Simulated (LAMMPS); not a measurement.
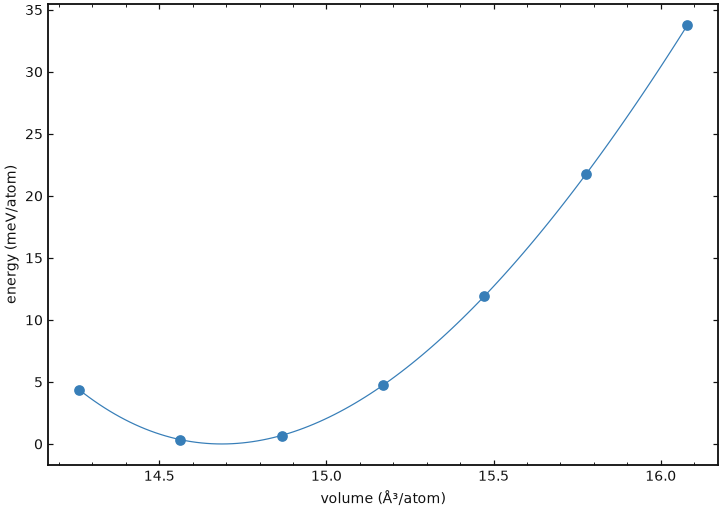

The picture above shows the energy against volume for Zn, space group Fm-3m (No. 225).

Structure:
```yaml
crystal:
  lattice:
    - [0.00000, 1.96478, 1.96478]
    - [1.96478, 0.00000, 1.96478]
    - [1.96478, 1.96478, 0.00000]
  atoms:
    - { symbol: Zn, position: [0.00000, 0.00000, 0.00000] }
```

How it was computed, with LAMMPS 22 Jul 2025 update 4: interatomic potential or force field; energies at scaled volumes of the given cell, shape and fractions fixed unless a setting frees them, counted from the fit's minimum, third-order Birch-Murnaghan fit.

method ReaxFF; potentials ffield.reax.ZnOH.

From this curve and the settings, what does the calculation give for the pressure at the same points?

The pressure falls from 3.41 GPa at volume 14.26 Å³/atom to −6.85 GPa at 16.08 Å³/atom, and changes sign near 14.69 Å³/atom.

| volume (Å³/atom) | pressure (GPa) |
| --- | --- |
| 14.26 | 3.41 |
| 14.56 | 0.92 |
| 14.87 | −1.22 |
| 15.17 | −3.03 |
| 15.47 | −4.52 |
| 15.78 | −5.80 |
| 16.08 | −6.85 |

Timing: the LAMMPS run behind this took 0.43 s (wall time) on one thread of Intel Xeon Platinum 8488C (Sapphire Rapids). Command: `lmp -in in.lammps -log none -nocite`. The host was shared with other jobs.
